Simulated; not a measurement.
**Energy of MoTe$_{2}$ along a shift of atoms along one path**

System: MoTe$_{2}$ (P-6m2, 6 atoms in the cell).
Method: DFT PBEsol, scalar-relativistic, plane waves, PAW, PAW set soft_1, no spin polarisation.

The 6 runs differ only in the geometry, by a shift of atoms along one path in a fixed cell. The shift s is measured from run 4: Te1 moves along the Cartesian direction (0.00, 0.00, 1.00), and Te4 with it in fixed proportion. The structure derives from a Materials Project entry.

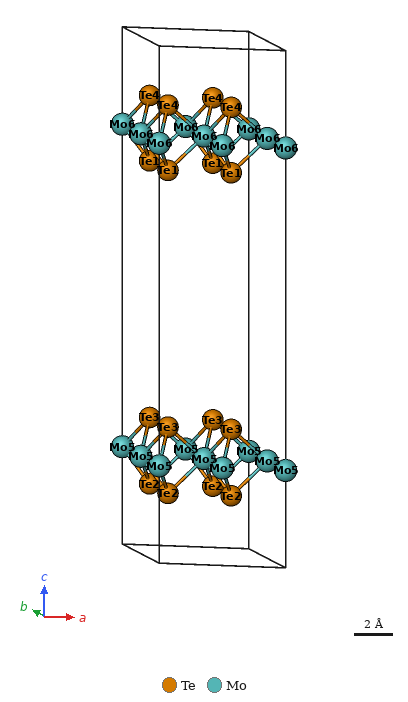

Figure 1. The structure of run 4 (ball-and-stick view of the 2 × 2 repeat of the cell, with the vacuum cut short, seen slightly off an axis; atoms are numbered from 1 in the order of the input). An atom can appear more than once, as a periodic image.

**Input of run 4**
```yaml
crystal:
  lattice:
    - [3.4911146807, 0.0, 0.0]
    - [-1.7455573404, 3.023394001, 0.0]
    - [0.0, 0.0, 35.054103318]
  atoms:
    - { symbol: Te, position: [0.3333333333, 0.6666666667, 0.4493179673] }
    - { symbol: Te, position: [0.3333333333, 0.6666666667, 0.9485562876] }
    - { symbol: Te, position: [0.3333333333, 0.6666666667, 0.0514437124] }
    - { symbol: Te, position: [0.3333333333, 0.6666666667, 0.5506820327] }
    - { symbol: Mo, position: [0.0, 0.0, 0.0] }
    - { symbol: Mo, position: [0.0, 0.0, 0.5] }
basis:
  ecutwfc: 420
kpoints:
  mp_grid: { grid: [9, 9, 1] }
hamiltonian:
  xc: pbesol
  pseudopotentials: { kind: paw, paw: { folder: soft_1 } }
scf:
  occupations: { method: gaussian, width: 0.05 }
output:
  forces: true
  stress: true
  eigenvalues: true
```

Command:
```bash
dft run input.yaml --threads 2 --pin off --max-ram 4096MiB --backend cpu --events-out ev --progress --plain --runs-dir out
```

Run 5 differs from it as follows:
```diff
-    - { symbol: Te, position: [0.3333333333, 0.6666666667, 0.4493179673] }
+    - { symbol: Te, position: [0.3333333333, 0.6666666667, 0.4500767943] }
-    - { symbol: Te, position: [0.3333333333, 0.6666666667, 0.5506820327] }
+    - { symbol: Te, position: [0.3333333333, 0.6666666667, 0.5499232057] }
```

**Results, with one run withheld**

```tsv
run	shift s of Te1 (Å)	free energy per atom, from the lowest run given (meV)	pressure (GPa)	gap on the mesh (eV)	force along the path (eV/Å)
1	−0.1067	12.34	−0.94	1.06	2.020
2	−0.0800	4.72	−0.65	1.11	1.396
3	−0.0534	0.00	−0.33	1.15	0.725
4	0.0000	0.09	0.35	1.12	−0.782
5	0.0266	?	?	?	?
6	0.0533	14.57	1.12	0.92	−2.518
```

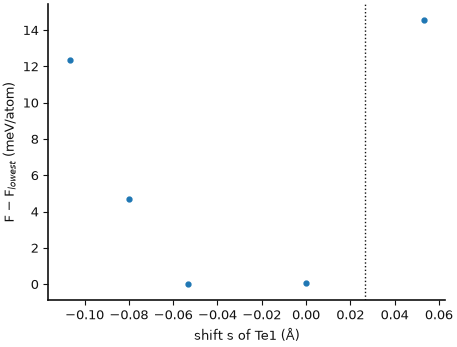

Figure 2. Free energy per atom of the runs given; the dotted line marks run 5.

Fit the runs given and predict run 5.

A cubic polynomial in the coordinate, fitted to the 5 runs given, misses them by under 0.01 meV per atom. With x = s + 0.0374, it reads F = −1.3727 − 49.471 x + 2289.4 x² + 2138.5 x³ (meV per atom). At run 5 it gives 5.40 meV per atom, and the run itself gives 5.39. The slope of the fit gives a force −dF/ds of −1.619 eV/Å along the path (summed over the atoms that move), and the printed forces give −1.618 eV/Å. The fit has its minimum at s = −0.0268 Å. The gap on the mesh lies between 0.92 eV (run 6) and 1.15 eV (run 3); run 5 has 1.02 eV. These are gaps of this functional on this mesh, which can miss the band edges; they aren't the measured gap.

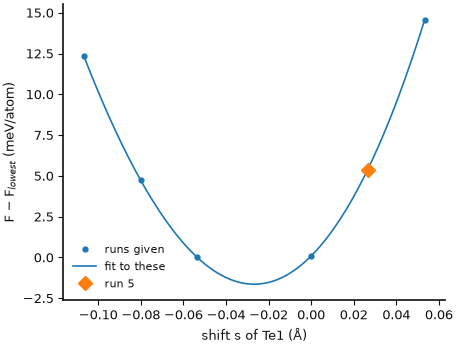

Figure 3. The fit and the withheld run.

**Output, shortened to warnings, some set-up lines, iterations and results (run 5)**
```
Warning: [file] the record states the generating functional pbe (its physics header spells it `PBE`), which answers neither for hamiltonian.xc's functional nor for the pbesol family's — results may be inconsistent (PPs are generated against a specific XC)
Warning: [file] the record states the generating functional pbe (its physics header spells it `PBE`), which answers neither for hamiltonian.xc's functional nor for the pbesol family's — results may be inconsistent (PPs are generated against a specific XC)
Basis set: ecut = 420 eV, 7203 PW (Γ), exchange–correlation on 48×48×480 points (8 copies of the dense FFT grid, shifted against one another)
Symmetry: 12 space group operations
k-points: 12 of 81 (time reversal used)
Initial density: superposition of atomic densities (neutral atoms: chi_scale 0, normalization atom)
[...]
SCF iter   1: F=—  HF=-37404.355135 eV  |F-HF|=—  |Δ(HF+E_count)|=         —  Δρ=3.14e-2  dr2=4.87e0  ethr=3.10e-3  ⟨swp⟩=11.5  Hψ=3176  notcnv=0  defer=1
SCF iter   2: F=—  HF=-37403.325554 eV  |F-HF|=—  |Δ(HF+E_count)|=    1.03e0  Δρ=1.42e-2  dr2=2.85e0  ethr=3.10e-3  ⟨swp⟩=3.0  Hψ=1234  notcnv=0  defer=36
SCF iter   3: F=—  HF=-37403.046445 eV  |F-HF|=—  |Δ(HF+E_count)|=   2.79e-1  Δρ=1.12e-2  dr2=6.94e-1  ethr=3.10e-3  ⟨swp⟩=2.8  Hψ=919  notcnv=0  defer=24
SCF iter   4: F=—  HF=-37402.948202 eV  |F-HF|=—  |Δ(HF+E_count)|=   9.82e-2  Δρ=4.84e-3  dr2=1.10e-1  ethr=7.54e-4  ⟨swp⟩=2.0  Hψ=843  notcnv=0  defer=34
SCF iter   5: F=—  HF=-37402.933884 eV  |F-HF|=—  |Δ(HF+E_count)|=   1.43e-2  Δρ=2.19e-3  dr2=5.23e-2  ethr=1.20e-4  ⟨swp⟩=2.8  Hψ=901  notcnv=0  defer=22
SCF iter   6: F=—  HF=-37402.928093 eV  |F-HF|=—  |Δ(HF+E_count)|=   5.79e-3  Δρ=4.46e-4  dr2=9.49e-4  ethr=5.68e-5  ⟨swp⟩=2.0  Hψ=817  notcnv=0  defer=22
SCF iter   7: F=—  HF=-37402.928606 eV  |F-HF|=—  |Δ(HF+E_count)|=   5.13e-4  Δρ=2.06e-4  dr2=3.69e-4  ethr=1.03e-6  ⟨swp⟩=2.6  Hψ=1073  notcnv=0  defer=22
SCF iter   8: F=—  HF=-37402.928599 eV  |F-HF|=—  |Δ(HF+E_count)|=   7.25e-6  Δρ=3.96e-5  dr2=9.24e-6  ethr=4.01e-7  ⟨swp⟩=2.0  Hψ=747  notcnv=0  defer=22
SCF iter   9: F=—  HF=-37402.928711 eV  |F-HF|=—  |Δ(HF+E_count)|=   1.12e-4  Δρ=9.16e-6  dr2=6.09e-7  ethr=1.00e-8  ⟨swp⟩=2.6  Hψ=1109  notcnv=0  defer=22
SCF iter  10: F=-37402.928712 eV  HF=-37402.928712 eV  |F-HF|=2.44e-8  |Δ(HF+E_count)|=   5.50e-7  Δρ=2.55e-6  dr2=3.27e-8  ethr=1.09e-10  ⟨swp⟩=13.5  Hψ=3087  notcnv=0
SCF 1 converged in 10 iterations: F = -37402.928712 eV  dr2 = 3.27e-8
SCF converged after 10 iterations
Free energy (F): -37402.928712 eV
Harris-Foulkes:  -37402.928712 eV  (|F-HF|=2.44e-8)
Internal energy: -37402.928712 eV  (E = F + TS)
E sigma→0 (E₀):  -37402.928712 eV
Fermi energy:    2.513171 eV
--- Per-component energies (eV) ---
  E_band       = -2090.656924
  E_kinetic    = 1541.548967
  E_local      = -58019.538522  (includes V_loc(G=0)·N_el)
  E_nonlocal   = 579.310222
  E_hartree    = 28285.094639
  E_xc         = -838.076480
  E_vxc        = -848.170812  (∫ρ·V_xc dr)
  E_paw        = -24687.666682  (= ΣΔE_a)
  E_vpaw       = -1913.985907  (= ΣTr[D̂ρ^β])
  E_aug_tail   = 0.000450  (compensation charges beyond the density's cutoff)
  E_ewald      = 15734.480848
  E_core_change = 1.917845  (= ΣΔE_core)
  E_smearing   = -0.000000  (= −TS)
  E_closure    = -0.000000  (closes the sum)
  Σ components = -37402.928712   (vs F -37402.928712, Δ=0.00e0)
--- Forces (eV/Å), atoms counted from 1 ---
  atom   1  Te     0.00000000    -0.00000000    -0.80876766
  atom   2  Te     0.00000000    -0.00000000    -0.00049652
  atom   3  Te     0.00000000    -0.00000000     0.00049652
  atom   4  Te     0.00000000    -0.00000000     0.80876766
  atom   5  Mo    -0.00000000     0.00000000     0.00000000
  atom   6  Mo    -0.00000000     0.00000000     0.00000000
  max |Σ_I F_I| component: 6.48e-17 eV/Å
--- Stress (GPa, compression-positive) ---
        0.473674      -0.000000       0.000000
       -0.000000       0.473674       0.000000
        0.000000       0.000000       1.226420
  P = ⅓ Tr σ = 0.7246 GPa (7.246 kbar)
```

The program warns: the PAW datasets were made with another functional.

Timing: 6 timed runs behind this (PBEsol single point; inputs of 6 atoms) needed 17 to 22 s of wall time each (median 21 s), on 2 threads of Intel Xeon at 2.5 GHz (Skylake/Cascade Lake). The hosts were shared, so the times are rough. The program was a development build.
